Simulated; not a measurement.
# Which axis? Three views of NbH

NbH in the tetragonal space group I4/mmm; a = 3.166 Å and c = 3.930 Å. The picture shows the structure after relaxing cell and atoms with PBEsol.

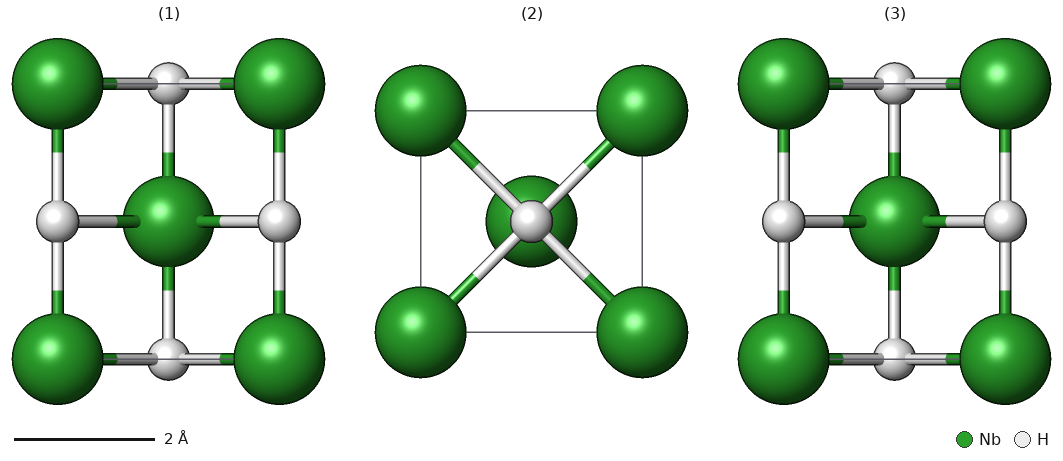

## Questions

1. Which panel looks down c?

## Answers

1. Panel (2). Down c the outline of a tetragonal cell is a square, 3.17 Å on a side. The other two show rectangles of 3.17 by 3.93 Å.

Atoms that lie behind one another merge in such a view: the 15 balls drawn show at 9 places down a, 9 places down b and 5 places down c.

The structure is taken as given: this run doesn't tell whether it is the form that the compound takes at room conditions.

The run (cell relaxation, PBEsol, NbH, 2 atoms, k-mesh 16×16×16, cutoff 1115.7 eV) took 82 s on 4 threads of Arm Neoverse N1, shared host.
